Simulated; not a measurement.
```cif
data_structure
_symmetry_space_group_name_H-M 'P 1'
_symmetry_Int_Tables_number 1
_cell_length_a 3.0878
_cell_length_b 3.0878
_cell_length_c 2.7476
_cell_angle_alpha 90.000
_cell_angle_beta 90.000
_cell_angle_gamma 90.000
_cell_volume 26.20
loop_
_atom_site_label
_atom_site_type_symbol
_atom_site_fract_x
_atom_site_fract_y
_atom_site_fract_z
_atom_site_occupancy
Ir1 Ir 0.00000 0.00000 0.00000 1
Ir2 Ir 0.50000 0.50000 0.50000 1
```

Space group I4/mmm; computed pressure about 38 GPa in this cell; computed without spin polarisation.

All numbers below come from DFT LDA, scalar-relativistic, plane waves, PAW.

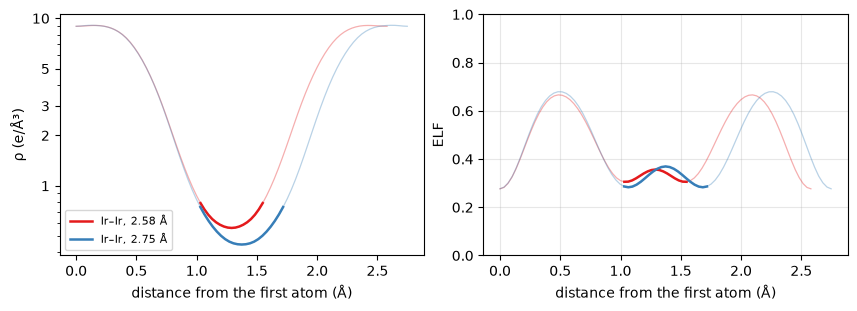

Ir. Valence charge density (pseudo) and electron localisation function along straight lines between neighbouring atoms. Thin, pale parts lie inside the atomic spheres.

The density is the valence pseudo-density of a PAW calculation; it isn't the true density close to the nuclei.

Compare the contacts.

Ir–Ir (2.58 Å): ρ is about 0.56 e/Å³ halfway; the ELF is about 0.35 at the midpoint.
Ir–Ir (2.75 Å): ρ is about 0.45 e/Å³ halfway; the ELF is about 0.35 at the midpoint.

Timing: the LDA single point behind this took 9.4 s of wall time on one thread of AMD EPYC 7R43 (Zen 3), with a peak memory of 0.45 GiB. Launch command: `dft run input.yaml --threads 1 --pin off --max-ram 2048MiB --backend cpu --events-out ev --progress --plain --runs-dir out`. The host was shared with other jobs. The program was a development build.
